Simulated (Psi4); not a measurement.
# CH2Cl2 (dichloromethane): r2SCAN/aug-cc-pVDZ

Aim: the vertical ionisation energy of CH2Cl2 (dichloromethane) at r2SCAN/aug-cc-pVDZ, from 2 runs. 

The calculation is run with Psi4 1.11.

**The experiment to reproduce.**

NIST CCCBDB quotes, for the gas: dipole moment 1.6 D.

The results are compared with them further down.

**1. The structure to begin with**

CH2Cl2 has 5 atoms, charge 0, and is taken as a singlet. SMILES: `ClCCl`. Geometry: relaxed at PBE0-D4/def2-TZVP.

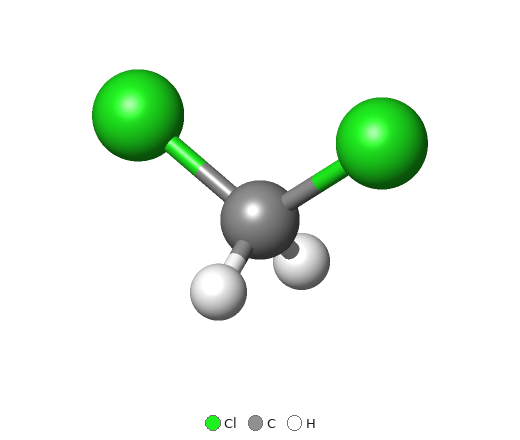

The structure, seen from a chosen angle (chlorine green, carbon grey, hydrogen white).

**2. Energy and gradient at r2SCAN/aug-cc-pVDZ**

File ch2cl2.dat:

```
memory 1600 mb

molecule {
  0 1
  Cl     1.630750    -0.338670     0.265360
  C     -0.101090    -0.082670     0.062890
  Cl    -0.474220     1.284450    -0.984760
  H     -0.525010    -0.976700    -0.384090
  H     -0.530410     0.113600     1.040610
  symmetry c1
}

set basis aug-cc-pVDZ
set reference rks
set puream true
set e_convergence 1e-09
set d_convergence 1e-08
set scf_type pk
set dft_radial_points 99
set dft_spherical_points 590

result, w = gradient("r2scan", return_wfn=True)
oeprop(w, "DIPOLE", "QUADRUPOLE", "WIBERG_LOWDIN_INDICES", title="R2SCAN")
```

The run is started by

```bash
psi4 -i ch2cl2.dat -o ch2cl2.out -n 1
```

ch2cl2.out:

```text
[...]
  Running in c1 symmetry.
[...]
  Nuclear repulsion =  134.840211842416522
[...]
  Multiplicity = 1
[...]
  Nalpha       = 21
  Nbeta        = 21
[...]
    Number of basis functions: 95
[...]
   @RKS iter   1:  -959.47506770716427    2.30472e-02   5.74536e-03 ADIIS/DIIS
[...]
   @RKS iter  10:  -959.63371296843661   -1.30740e-11   3.69605e-09 DIIS
[...]
    Orbital Energies [Eh]
    ---------------------
    Doubly Occupied:
       1A   -101.222991     2A   -101.222990     3A    -10.172877
       4A     -9.386164     5A     -9.386147     6A     -7.131900
       7A     -7.131899     8A     -7.121249     9A     -7.121248
      10A     -7.120746    11A     -7.120746    12A     -0.879149
      13A     -0.797876    14A     -0.637052    15A     -0.470533
      16A     -0.443208    17A     -0.430902    18A     -0.309767
      19A     -0.305919    20A     -0.289673    21A     -0.281371
[...]
  @RKS Final Energy:  -959.63371296843661
   => Energetics <=
    Nuclear Repulsion Energy =            134.8402118424165224
    One-Electron Energy =               -1591.2469412429431941
    Two-Electron Energy =                 559.3452423356483223
    DFT Exchange-Correlation Energy =     -62.5722259035582340
    Empirical Dispersion Energy =           0.0000000000000000
    VV10 Nonlocal Energy =                  0.0000000000000000
    Total Energy =                       -959.6337129684366118
[...]
  -Total Gradient:
     Atom            X                  Y                   Z
    ------   -----------------  -----------------  -----------------
       1       -0.009396987718     0.001571194535    -0.001238425117
       2        0.004469727212     0.003656862160    -0.002775796331
       3        0.002253864475    -0.007411839058     0.005680499403
       4        0.001795584654     0.004432157788     0.002731422582
       5        0.001826230070    -0.001472800326    -0.004987658564
[...]
 Multipole Moments:
 ------------------------------------------------------------------------------------
     Multipole            Electronic (a.u.)      Nuclear  (a.u.)        Total (a.u.)
 ------------------------------------------------------------------------------------
 L = 1.  Multiply by 2.5417464519 to convert [e a0] to [Debye]
 Dipole X            :          1.6085669           -2.0681857           -0.4596188
 Dipole Y            :          1.3154420           -1.6913130           -0.3758709
 Dipole Z            :         -1.0005863            1.2864929            0.2859066
 Magnitude           :                                                    0.6589924
 L = 2.  Multiply by 1.3450342976 to convert [e a0^2] to [Debye ang]
 Quadrupole XX       :       -173.5232650          149.8606130          -23.6626520
 Quadrupole XY       :         92.3883746          -91.1537446            1.2346300
[...]
```

Run time: 43 s. Hardware: 1 thread of Intel Xeon 6975P-C (Granite Rapids), shared host; peak memory 0.93 GiB.

**3. The doublet cation at the same level**

File ch2cl2.xyz:

```xyz
5
CH2Cl2
Cl     1.630750    -0.338670     0.265360
C     -0.101090    -0.082670     0.062890
Cl    -0.474220     1.284450    -0.984760
H     -0.525010    -0.976700    -0.384090
H     -0.530410     0.113600     1.040610
```

File run.py:

```python
import psi4

psi4.set_memory(1600000000)
psi4.set_num_threads(1)
psi4.core.set_output_file('run.log', False)

with open('ch2cl2.xyz') as f:
    atoms = ''.join(f.readlines()[2:])
mol = psi4.geometry('1 2\n' + atoms + 'symmetry c1')

psi4.set_options({
    'reference': 'uks',
    'puream': True,
    'e_convergence': 1e-09,
    'd_convergence': 1e-08,
    'scf_type': 'pk',
    'dft_radial_points': 99,
    'dft_spherical_points': 590,
    'maxiter': 100,
})

result, w = psi4.gradient('r2scan/aug-cc-pVDZ', return_wfn=True)
psi4.oeprop(w, 'LOWDIN_CHARGES', 'MAYER_INDICES', 'QUADRUPOLE', title='R2SCAN')
print('gradient / Eh bohr^-1')
print(result.np.round(6))
print(f'energy = {w.energy():.10f} Eh')
for k, v in sorted(psi4.core.scalar_variables().items()):
    print(f'{k:45s} {v:18.10f}')
```

The run is started by

```bash
python run.py
```

run.log:

```text
[...]
  Running in c1 symmetry.
[...]
  Nuclear repulsion =  134.840211842416522
[...]
  Multiplicity = 2
[...]
  Nalpha       = 21
  Nbeta        = 20
[...]
    Number of basis functions: 95
[...]
   @UKS iter   1:  -959.07682216416379    4.21293e-01   5.55065e-03 ADIIS/DIIS
[...]
   @UKS iter  13:  -959.23304897876619   -1.19371e-11   4.02814e-09 DIIS
[...]
   @S^2 Observed:                7.520653609E-01
[...]
    Orbital Energies [Eh]
    ---------------------
    Alpha Occupied:
       1A   -101.511682     2A   -101.511682     3A    -10.432627
       4A     -9.671040     5A     -9.671022     6A     -7.415327
       7A     -7.415327     8A     -7.413401     9A     -7.413401
      10A     -7.403609    11A     -7.403609    12A     -1.149065
      13A     -1.073116    14A     -0.902179    15A     -0.735812
      16A     -0.701130    17A     -0.690576    18A     -0.587648
      19A     -0.566889    20A     -0.559763    21A     -0.547699
    Alpha Virtual:
      22A     -0.282550    23A     -0.240563    24A     -0.170533
      25A     -0.135228    26A     -0.097690    27A     -0.093632
[...]
  @UKS Final Energy:  -959.23304897876619
   => Energetics <=
    Nuclear Repulsion Energy =            134.8402118424165224
    One-Electron Energy =               -1579.8289870208118373
    Two-Electron Energy =                 547.9664103458626414
    DFT Exchange-Correlation Energy =     -62.2106841462334330
    Empirical Dispersion Energy =           0.0000000000000000
    VV10 Nonlocal Energy =                  0.0000000000000000
    Total Energy =                       -959.2330489787661918
[...]
  -Total Gradient:
     Atom            X                  Y                   Z
    ------   -----------------  -----------------  -----------------
       1        0.007448395449     0.004800785500    -0.003645822839
       2       -0.030868352414    -0.025242098776     0.019204775609
       3        0.005824010067     0.006053991112    -0.004610875821
       4        0.009184733177     0.015649588746     0.004853857831
       5        0.009266666433    -0.000562708191    -0.016334060535
[...]
 Multipole Moments:
 ------------------------------------------------------------------------------------
     Multipole            Electronic (a.u.)      Nuclear  (a.u.)        Total (a.u.)
 ------------------------------------------------------------------------------------
 L = 1.  Multiply by 2.5417464519 to convert [e a0] to [Debye]
 Dipole X            :          1.4849536           -2.0681857           -0.5832321
 Dipole Y            :          1.2143577           -1.6913130           -0.4769552
 Dipole Z            :         -0.9237000            1.2864929            0.3627929
 Magnitude           :                                                    0.8362204
 L = 2.  Multiply by 1.3450342976 to convert [e a0^2] to [Debye ang]
 Quadrupole XX       :       -166.5570057          149.8606130          -16.6963927
 Quadrupole XY       :         90.0491770          -91.1537446           -1.1045676
[...]
```

On the terminal:

```text
gradient / Eh bohr^-1
[[ 0.007448  0.004801 -0.003646]
 [-0.030868 -0.025242  0.019205]
 [ 0.005824  0.006054 -0.004611]
 [ 0.009185  0.01565   0.004854]
 [ 0.009267 -0.000563 -0.016334]]
energy = -959.2330489788 Eh
CURRENT ENERGY                                   -959.2330489788
CURRENT REFERENCE ENERGY                         -959.2330489788
DD SOLVATION ENERGY                                 0.0000000000
DFT FUNCTIONAL TOTAL ENERGY                      -959.2330489788
DFT TOTAL ENERGY                                 -959.2330489788
DFT VV10 ENERGY                                     0.0000000000
DFT XC ENERGY                                     -62.2106841462
GRID ELECTRONS ALPHA                               21.0000001347
GRID ELECTRONS BETA                                20.0000001426
GRID ELECTRONS TOTAL                               41.0000002773
NUCLEAR REPULSION ENERGY                          134.8402118424
ONE-ELECTRON ENERGY                             -1579.8289870208
PCM POLARIZATION ENERGY                             0.0000000000
PE ENERGY                                           0.0000000000
SCF ITERATION ENERGY                             -959.2330489788
SCF ITERATIONS                                     13.0000000000
SCF TOTAL ENERGY                                 -959.2330489788
TWO-ELECTRON ENERGY                               547.9664103459
XC GRID RADIAL POINTS                              99.0000000000
XC GRID SPHERICAL POINTS                          590.0000000000
XC GRID TOTAL POINTS                           281943.0000000000
```

It took 56 s on 1 thread of Intel Xeon 6975P-C (Granite Rapids), shared host; peak memory 0.93 GiB.

**4. Summary of results**

At r2SCAN/aug-cc-pVDZ:

```
                                          quantity          value
                      singlet CH2Cl2: total energy  -959.63371 Eh
                     singlet CH2Cl2: dipole moment         1.67 D
                       singlet CH2Cl2: HOMO energy       -7.66 eV
                       singlet CH2Cl2: LUMO energy       -1.02 eV
                     singlet CH2Cl2: HOMO–LUMO gap        6.64 eV
          singlet CH2Cl2: largest force on an atom     0.494 eV/Å
                      doublet cation: total energy  -959.23305 Eh
doublet cation: HOMO energy (highest over α and β)      -14.65 eV
 doublet cation: LUMO energy (lowest over α and β)      -14.17 eV
                              doublet cation: ⟨S²⟩          0.752
          doublet cation: largest force on an atom     2.276 eV/Å
vertical ionisation energy (to the doublet cation)      10.903 eV
```

What this shows: The vertical ionisation energy comes to 10.90 eV (251 kcal/mol). The largest force (singlet CH2Cl2) is 0.49 eV/Å: the shape isn't a stationary point for this species at this level. −ε(HOMO) before ionisation, 7.66 eV, is 3.25 eV below this ionisation energy. At r2SCAN/aug-cc-pVDZ: The measured dipole moment is 1.60 D (NIST CCCBDB); the computed value is 0.07 D (5 %) too high.
